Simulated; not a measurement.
# C3H9Al: reading failed and doubtful runs

3 inputs were typed for C3H9Al. Each is run as it stands; the log then has to tell whether the result can be used.

The runs use an electronic-structure code, Gaussian basis; the settings change from run to run.

## 1. The geometry

An earlier PBE0-D4 in a triple-zeta def2 set relaxation fixed the geometry.

SMILES `CC[CH2][AlH2]`, 13 atoms, charge 0, spin multiplicity 1.

Atoms are counted from 1 here; the program's logs count them from 0.

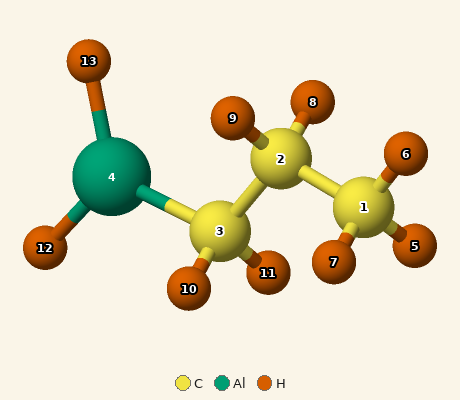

The geometry (carbon yellow, aluminium teal, hydrogen orange); atoms are numbered from 1 in the order of the file.

As a file:

```
atom    x (Å)    y (Å)    z (Å)
  C1  -0.9355   1.3648  -1.0076
  C2  -0.4556   0.5585   0.1889
  C3   0.4794  -0.5890  -0.1886
 Al4   1.1603  -1.6989   1.2730
  H5  -1.4781   0.7296  -1.7137
  H6  -1.6020   2.1783  -0.7082
  H7  -0.0908   1.8044  -1.5458
  H8  -1.3240   0.1663   0.7305
  H9   0.0464   1.2281   0.8966
 H10   1.3474  -0.2007  -0.7423
 H11  -0.0158  -1.2567  -0.9095
 H12   2.1354  -2.9166   0.9581
 H13   0.7533  -1.4028   2.7834
```

## 2. Try 1

Contents of in.yaml:

```yaml
crystal:
  periodic: [false, false, false]
  atoms:
    - {symbol: C, position_ang: [-0.924649, 1.367563, -1.011805]}
    - {symbol: C, position_ang: [-0.467360, 0.575185, 0.209429]}
    - {symbol: C, position_ang: [0.489162, -0.577644, -0.235626]}
    - {symbol: Al, position_ang: [1.165486, -1.686088, 1.236646]}
    - {symbol: h, position_ang: [-1.520706, 0.704862, -1.690171]}
    - {symbol: H, position_ang: [-1.657172, 2.171314, -0.692616]}
    - {symbol: H, position_ang: [-0.043643, 1.815110, -1.560933]}
    - {symbol: H, position_ang: [-1.365613, 0.183775, 0.698899]}
    - {symbol: H, position_ang: [0.043744, 1.185286, 0.873348]}
    - {symbol: H, position_ang: [1.328730, -0.177111, -0.763282]}
    - {symbol: H, position_ang: [-0.000885, -1.211289, -0.850469]}
    - {symbol: H, position_ang: [2.107751, -2.949956, 0.913744]}
    - {symbol: H, position_ang: [0.792140, -1.428712, 2.825671]}
basis:
  gaussian: {orbitals: def2-TZVP, fitting: {mean_field: def2-universal-jkfit}, final_grid: {core_spheres: 8, valence_spheres: 7, degree: 23}, nuclear_model: gaussian}
magnetization: {spin_polarized: true, initial_magnetization: 0}
hamiltonian: {xc: {name: BHLYP}}
output: {forces: true}
```

Started as:

```
$ dft run in.yaml --threads 4 --pin off --events-out ev --progress --plain --max-ram 10444MiB
```

What it wrote:

```text
Error: YAML parse error: error: line 8 column 16: `h` is not an element symbol (H … Og, case-exact)
  --> <input>:8:16
   |
 6 |     - {symbol: C, position_ang: [0.489162, -0.577644, -0.235626]}
 7 |     - {symbol: Al, position_ang: [1.165486, -1.686088, 1.236646]}
 8 |     - {symbol: h, position_ang: [-1.520706, 0.704862, -1.690171]}
   |                ^ `h` is not an element symbol (H … Og, case-exact)
 9 |     - {symbol: H, position_ang: [-1.657172, 2.171314, -0.692616]}
10 |     - {symbol: H, position_ang: [-0.043643, 1.815110, -1.560933]}
   |
```

Run time: 0.05 s. Hardware: 4 threads of Intel Xeon Platinum 8488C, shared host.

**Diagnosis.** The program refused the input. An element symbol is wrong. Its coordinates are also moved off the relaxed structure (shortest distance 1.01 Å, against 1.09 Å), and have to be restored too. Fix: correct the symbol.

## 3. Try 2

Contents of in.yaml:

```yaml
crystal:
  periodic: [false, false, false]
  atoms:
    - {symbol: C, position_ang: [-1.767909, 2.579182, -1.904058]}
    - {symbol: C, position_ang: [-0.860983, 1.055356, 0.356885]}
    - {symbol: C, position_ang: [0.905952, -1.113051, -0.356376]}
    - {symbol: Al, position_ang: [2.192733, -3.210458, 2.405643]}
    - {symbol: H, position_ang: [-2.793242, 1.378826, -3.238360]}
    - {symbol: H, position_ang: [-3.027284, 4.116307, -1.338235]}
    - {symbol: H, position_ang: [-0.171659, 3.409834, -2.921160]}
    - {symbol: H, position_ang: [-2.502025, 0.314305, 1.380384]}
    - {symbol: H, position_ang: [0.087602, 2.320762, 1.694265]}
    - {symbol: H, position_ang: [2.546226, -0.379237, -1.402784]}
    - {symbol: H, position_ang: [-0.029783, -2.374829, -1.718755]}
    - {symbol: H, position_ang: [4.035321, -5.511589, 1.810607]}
    - {symbol: H, position_ang: [1.423597, -2.650984, 5.259907]}
basis:
  gaussian: {orbitals: def2-SVPD, fitting: {mean_field: def2-universal-jkfit}}
magnetization: {spin_polarized: true, initial_magnetization: 0}
hamiltonian: {xc: {name: B97}}
scf: {lower_state_search: light}
output: {forces: true}
```

Same command.

What it wrote (excerpt; [...] marks lines left out):

```text
Functional definition: B97
  name "B97"
  cite "Becke, J. Chem. Phys. 107, 8554 (1997) doi:10.1063/1.475007"
[...]
      + integral(e_c_pw_opposite_spin*poly(b97_u_opposite, cos0, cos1, cos2))
515 factors; integrals over basis functions are off by at most 5.9e-1 eV
[...]
mean field -9807.42523731 eV, -360.4162297595 hartree, gradient 2.1e-5 eV, S^2 3.365252; 15 other end points of the search recorded, 0 dependent functions left out
[...]
reference -9807.42530490 eV, -360.4162322435 hartree; 20, 20 occupied and 136, 136 virtual orbitals, 515 factors
Total energy: -9807.42530490 eV, -360.4162322435 hartree
Atom 0 at    -1.767909     2.579182    -1.904058 Å, force    -0.472713     0.860423    -1.603047 eV/Å
Atom 1 at    -0.860983     1.055356     0.356885 Å, force    -0.483581     0.352301     1.737916 eV/Å
Atom 2 at     0.905952    -1.113051    -0.356376 Å, force     0.469903    -0.322752    -1.796014 eV/Å
Atom 3 at     2.192733    -3.210458     2.405643 Å, force    -0.425765     0.555259    -0.014682 eV/Å
Atom 4 at    -2.793242     1.378826    -3.238360 Å, force     1.238449     1.466106     1.595796 eV/Å
Atom 5 at    -3.027284     4.116307    -1.338235 Å, force     1.442506    -1.761260    -0.644055 eV/Å
Atom 6 at    -0.171659     3.409834    -2.921160 Å, force    -1.941286    -0.997293     1.211087 eV/Å
Atom 7 at    -2.502025     0.314305     1.380384 Å, force     1.830615     0.803557    -1.062810 eV/Å
Atom 8 at     0.087602     2.320762     1.694265 Å, force    -1.047906    -1.426717    -1.411736 eV/Å
Atom 9 at     2.546226    -0.379237    -1.402784 Å, force    -1.774094    -0.824893     1.077044 eV/Å
Atom 10 at    -0.029783    -2.374829    -1.718755 Å, force     1.050488     1.363522     1.423763 eV/Å
Atom 11 at     4.035321    -5.511589     1.810607 Å, force    -0.057907     0.073501     0.011021 eV/Å
Atom 12 at     1.423597    -2.650984     5.259907 Å, force     0.171291    -0.141756    -0.524284 eV/Å
Dipole moment:     1.281571    -1.864354     1.320895 e Å
```

Run time: 35 s. Hardware: 4 threads of Intel Xeon Platinum 8488C, shared host.

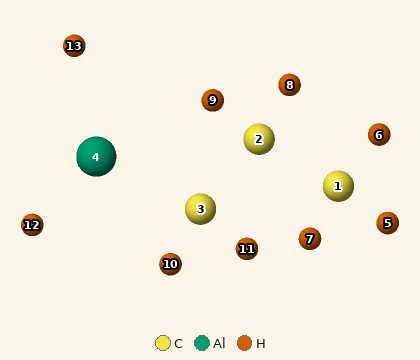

The geometry of this input.

**Diagnosis.** It ended without an error, which proves nothing about the input. The coordinates are in bohr but typed as ångström. The shortest distance is 2.07 Å (C1–H6), against 1.09 Å in the relaxed molecule. Its energy is no property of the relaxed molecule. To mend it, take the coordinates from the file in ångström.

## 4. Try 3

Contents of in.yaml:

```yaml
crystal:
  periodic: [false, false, false]
  atoms:
    - {symbol: C, position_ang: [-1.155214, 1.190429, -1.020012]}
    - {symbol: C, position_ang: [-0.472077, 0.592387, 0.030337]}
    - {symbol: C, position_ang: [0.394369, -0.615967, -0.199972]}
    - {symbol: Al, position_ang: [1.159757, -1.513879, 1.305427]}
    - {symbol: H, position_ang: [-1.522016, 0.791692, -1.796592]}
    - {symbol: H, position_ang: [-1.732927, 2.321550, -0.588150]}
    - {symbol: H, position_ang: [-0.112514, 1.937602, -1.571175]}
    - {symbol: H, position_ang: [-1.499456, 0.245583, 0.760546]}
    - {symbol: H, position_ang: [0.159671, 1.230663, 0.954282]}
    - {symbol: H, position_ang: [1.247637, -0.150597, -0.829534]}
    - {symbol: H, position_ang: [0.038624, -1.172156, -0.827305]}
    - {symbol: H, position_ang: [2.217040, -2.919059, 1.073605]}
    - {symbol: H, position_ang: [0.641633, -1.563213, 2.644299]}
basis:
  gaussian: {orbitals: "6-31++G**", point_charges: [{charge: 1.00, position_ang: [6.328, -0.590, 0.701]}]}
total_charge: -1
magnetization: {spin_polarized: true, initial_magnetization: 1}
hamiltonian: {xc: {name: wB97}}
relax: {f_tol: 0.0001, max_steps: 1}
output: {forces: true}
```

Same command.

What it wrote:

```text
Functional definition: wB97
  name "wB97"
  cite "Chai & Head-Gordon, J. Chem. Phys. 128, 084106 (2008) doi:10.1063/1.2834918"
  cite "Becke, J. Chem. Phys. 107, 8554 (1997) doi:10.1063/1.475007"
  parameter omega = 0.4/bohr
  parameter cx1 = 1.13116
  parameter cx2 = -2.74915
  parameter cx3 = 12.0900
  parameter cx4 = -5.71642
  parameter css1 = -2.55352
  parameter css2 = 11.8926
  parameter css3 = -26.9452
  parameter css4 = 17.0927
  parameter cos1 = 3.99051
  parameter cos2 = -17.0066
  parameter cos3 = 1.07292
  parameter cos4 = 8.88211
  # The coefficients of nought are those of the uniform gas.
  exchange = spin_sum(e_x_unif_sr(omega)*poly(b97_u_x, 1, cx1, cx2, cx3, cx4)) + exact_x_lr(omega)
  correlation = spin_sum(e_c_pw_same_spin*poly(b97_u_same, 1, css1, css2, css3, css4))
      + integral(e_c_pw_opposite_spin*poly(b97_u_opposite, 1, cos1, cos2, cos3, cos4))
1373 factors; their error is unknown
637 factors; integrals over basis functions are off by at most 7.6e-7 eV
mean field evaluation 1: about -9849.0363 eV, gradient 2.0e1 eV
mean field evaluation 2: about -9850.8049 eV, gradient 1.3e1 eV
mean field evaluation 4: about -9851.7155 eV, gradient 9.9e-1 eV
mean field evaluation 8: about -9851.7713 eV, gradient 1.1e-1 eV
mean field evaluation 16: about -9851.6627 eV, gradient 2.6e-3 eV
a density is far from that of the atoms, so the factors are made again for it
1378 factors; integrals over basis functions are off by at most 3.0e-4 eV
657 factors; integrals over basis functions are off by at most 6.7e-7 eV
mean field -9851.66259628 eV, -362.0419227166 hartree, gradient 1.9e-5 eV, S^2 0.751158; 0 other end points of the search recorded, 0 dependent functions left out
the calculation of the forces begins
reference -9851.66259237 eV, -362.0419225728 hartree; 21, 20 occupied and 113, 114 virtual orbitals, 1378 factors
relax step   1: F+E_penalty+E_count = -9851.66259628 eV  Δ(F+E_penalty+E_count) = +0.000e0 eV  max|allowed force component| = 1.382e1 eV/Å  Δτ_max = 0.0000 Å  (60 SCF iters, accepted)
Error: geometry relaxation did not converge after 1 steps: max|allowed force component| = 1.38e1 eV/Å (threshold 1.0e-4). Raise `relax.max_steps` over both its present limit and 1, loosen `relax.f_tol`, or start from a geometry closer to equilibrium. Where this run's directory can be resumed (`checkpoint.write`), a resume goes on for up to `relax.max_steps` more
```

Wall time 9.5 s (4 threads of Intel Xeon Platinum 8488C, shared host).

**Diagnosis.** It stopped unconverged. The relaxation is allowed too few steps for its threshold. The start was also shaken off the relaxed geometry, so there is far to go. It also asks for charge -1 and multiplicity 2, another species or state than the molecule above. Its coordinates are also moved off the relaxed structure (shortest distance 0.91 Å, against 1.09 Å), and have to be restored too. To mend it, raise relax.max_steps, and remove the point charge, and set charge and spin to those of the species named.

## 5. Summary

```
try            level          ended                                                      cause    time
  1  BHLYP/def2-TZVP        refused                                 an element symbol is wrong  0.05 s
  2    B97/def2-SVPD      converged          the coordinates are in bohr but typed as ångström    35 s
  3   wB97/6-31++G**  not converged  the relaxation is allowed too few steps for its threshold   9.5 s
```

In words: 1 refused, 1 converged, 1 not converged. A refusal costs next to no computing time. The dangerous case is the input that converges on a wrong geometry, charge, spin, basis or grid: often only a look at the input shows it.
